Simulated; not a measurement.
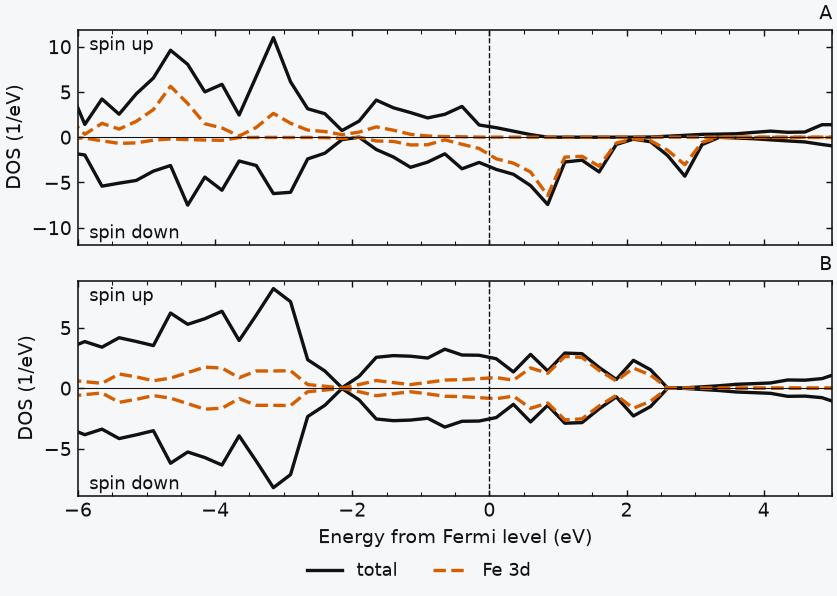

Spin-resolved densities of states of FeCuSO, space group P4/nmm (No. 129), 8 atoms in the cell, in two magnetic states on the same cell (spin down negative; each from its own Fermi level). Method: DFT with r2SCAN, PAW plane waves, Ueff = 3.31 eV on Cu d, spin-polarised, 5×5×2 k mesh, 500 eV cutoff, Fermi-Dirac smearing of 0.1 eV.

Question: Which panel is which state: antiferromagnetic and ferromagnetic?

Answer: A is ferromagnetic (net moment 9.0 μB, local moments 9.0 μB in all, metal); B is antiferromagnetic (net moment 0.0 μB, local moments 7.5 μB in all, metal). Unequal spin channels mark a net moment; equal ones mean that moments cancel or are absent.

Question: Which of these states is lowest in energy?

Answer: The ferromagnetic one; the antiferromagnetic state lies 33 meV an atom higher. Other orders weren't compared here.

Timing: of two timed runs behind this (inputs of 8 atoms), the shorter took 66 s of wall time and the longer 68 s, on one thread (processor not recorded). The program was a development build.
